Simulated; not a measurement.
## Electronic structure of Ir4C (slab) in real space

Input file:

```
crystal:
  lattice:
    - [2.6946510889, 0.0, 0.0]
    - [0.0, 3.8108121157, 0.0]
    - [0.0, 0.0, 20.8996674862]
  atoms:
    - { symbol: Ir, position: [0.5, 0.5, 0.1913906048] }
    - { symbol: Ir, position: [0.0, 0.0, 0.2558569675] }
    - { symbol: Ir, position: [0.5, 0.5, 0.3196964379] }
    - { symbol: Ir, position: [0.0, 0.0, 0.3779805344] }
    - { symbol: C, position: [0.25, 0.25, 0.5660218036], spin: 2.0 }
basis:
  ecutwfc: 420
kpoints:
  mp_grid: { grid: [10, 7, 1] }
hamiltonian:
  xc: lda
  pseudopotentials: { kind: paw, paw: { folder: soft_1 } }
scf:
  occupations: { method: gaussian, width: 0.1 }
output:
  forces: true
  eigenvalues: true
  populations: true
  write_density: true
  write_potential: true
  elf: true
  volumetric_format: npy
magnetization:
  spin_polarized: true
efield:
  axis: 3
  dipole_correction: true
  ramp_width: 0.04
```

Command:

```sh
dft run input.yaml --threads 1 --pin off --max-ram 3072MiB --backend cpu --events-out ev --progress --plain --runs-dir out
```

A point of a scan over the structure, not its minimum; not relaxed (largest force 1.3 eV/Å); PAW files of the earlier set (soft_1); spin-polarised.

These are results of an electronic-structure code, DFT LDA, scalar-relativistic, plane waves, PAW, not measurements.

In a PAW calculation such maps are meaningful between the atoms, not at the nuclei.

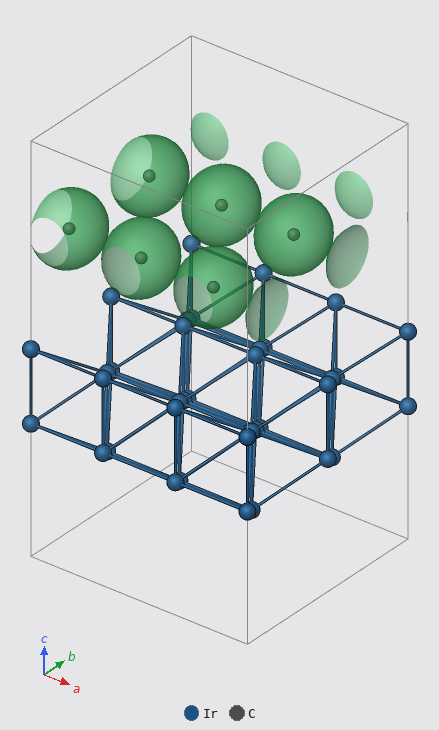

Figure 1. Isosurfaces of the spin density (up minus down) at +0.05 (green) and −0.05 e/Å³ (red), seen at an oblique angle. Sticks mark near contacts.

### Where is the spin, and how is it ordered?

The spin density sits on C: +1.4 μB in one cell of 5 atoms: a single local moment. The cell of the calculation (5 atoms) carries 1.8 μB of net spin moment. Only one sign reaches the isovalue.

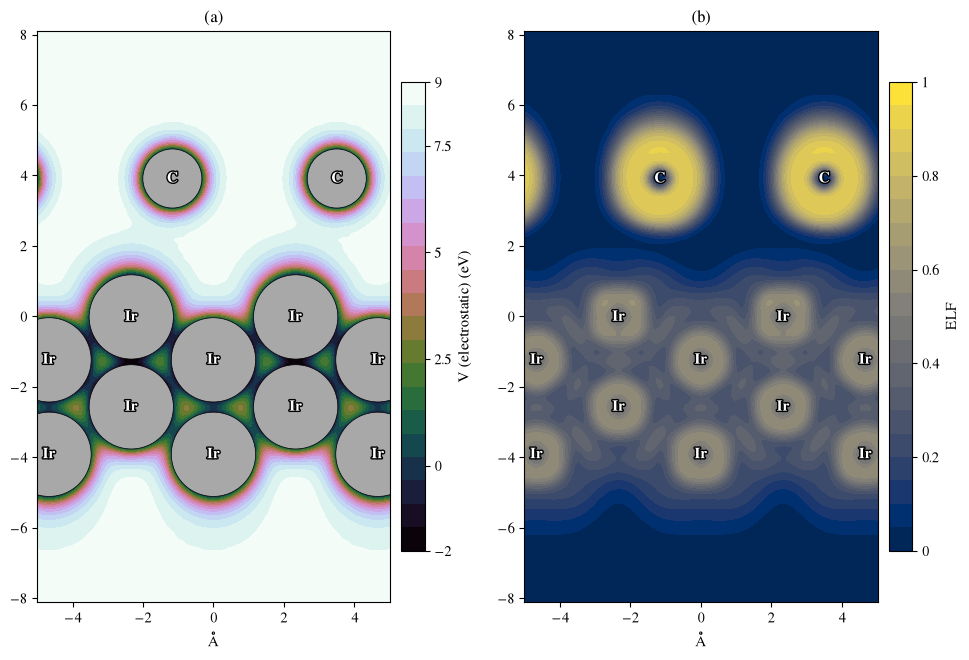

Figure 2. (a) electrostatic potential (local pseudopotential plus Hartree) felt by an electron; (b) ELF on the (11̄0) plane of the calculation cell, a cut from vacuum to vacuum. Grey discs cover the atomic cores in the potential map.

### What does the map show?

- The section cuts through Ir and C sites.
- Ir–Ir (2.55 Å): the ELF is about 0.40 at the midpoint.
- Ir–Ir (2.63 Å): the ELF is about 0.35 at the midpoint.
- Ir–Ir (2.68 Å): the ELF is about 0.35 at the midpoint.
- The features right at Ir lie inside the PAW spheres, where the map follows smoothed inner orbitals and isn't to be read closely.
- Outside the cores the potential energy rises away from the atoms and is highest in the vacuum; its zero is arbitrary.

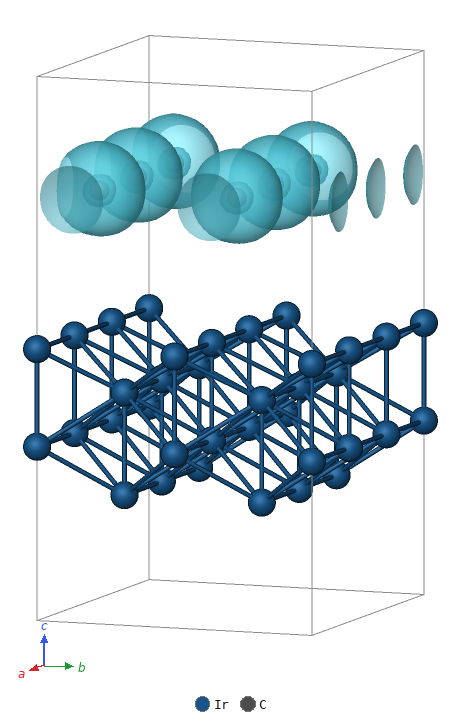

Figure 3. Isosurface of the ELF at 0.75 (cyan), seen slightly off an axis. Core shells and regions of very low density are left out. Sticks mark near contacts.

### What do the ELF domains correspond to?

The surface consists of one region wrapped around C (its valence shell), counted in one cell of 5 atoms. Counts are for one cell; the picture repeats the cell along the surface. Profiles from the grid: C–C (2.69 Å): the ELF peaks at about 0.85 in the valence shell of C, 0.7 Å from its nucleus, and drops to about 0.25 between the two atoms.

### Metal or insulator at this level of theory?

It is metallic or semimetallic at this level of theory: no gap opens.

The LDA single point behind this (5 atoms in its input) took 3.8 min of wall time on one thread of Intel Xeon at 2.5 GHz (Skylake/Cascade Lake), with a peak memory of 0.73 GiB. The host was shared, and the program was a development build.
